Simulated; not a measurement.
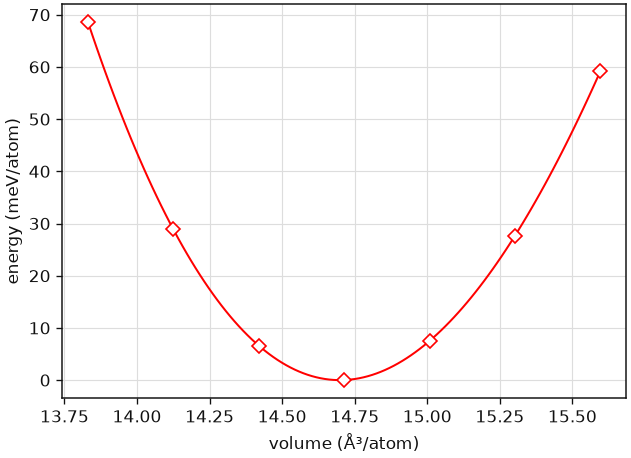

The figure shows the energy against volume.

Method: all-electron LAPW DFT, no spin polarisation; energies at scaled volumes of the given cell, shape and fractions fixed, counted from the fit's minimum, third-order Birch-Murnaghan fit. Level: r2SCAN.

For which of these solids was it computed?
A. TiTeS, P3m1 (No. 156)
B. Sn, Im-3m (No. 229)
C. Re, P6_3/mmc (No. 194)

C, Re: energy from 0.01 meV/atom to 68.61 meV/atom, V0 14.7 Å³/atom, B0 385 GPa. The others give: TiTeS, energy from 0.00 meV/atom to 23.17 meV/atom, V0 24.45 Å³/atom, B0 76.7 GPa; Sn, energy from 0.08 meV/atom to 21.08 meV/atom, V0 26.78 Å³/atom, B0 49.2 GPa.

For Re, limits of the calculation: shape and atomic fractions are frozen while scaling, which makes layered, chain and framework solids too stiff.

For TiTeS, limits of the calculation: shape and atomic fractions are frozen while scaling, which makes layered, chain and framework solids too stiff.

Run times: 3 timed runs behind this (r2SCAN equation of state) needed 22 s to 4.2 min of wall time each, on 1 to 2 threads of AMD EPYC 7R13 (Zen 3) or Arm Neoverse V2. The hosts were shared, and the program was a development build.
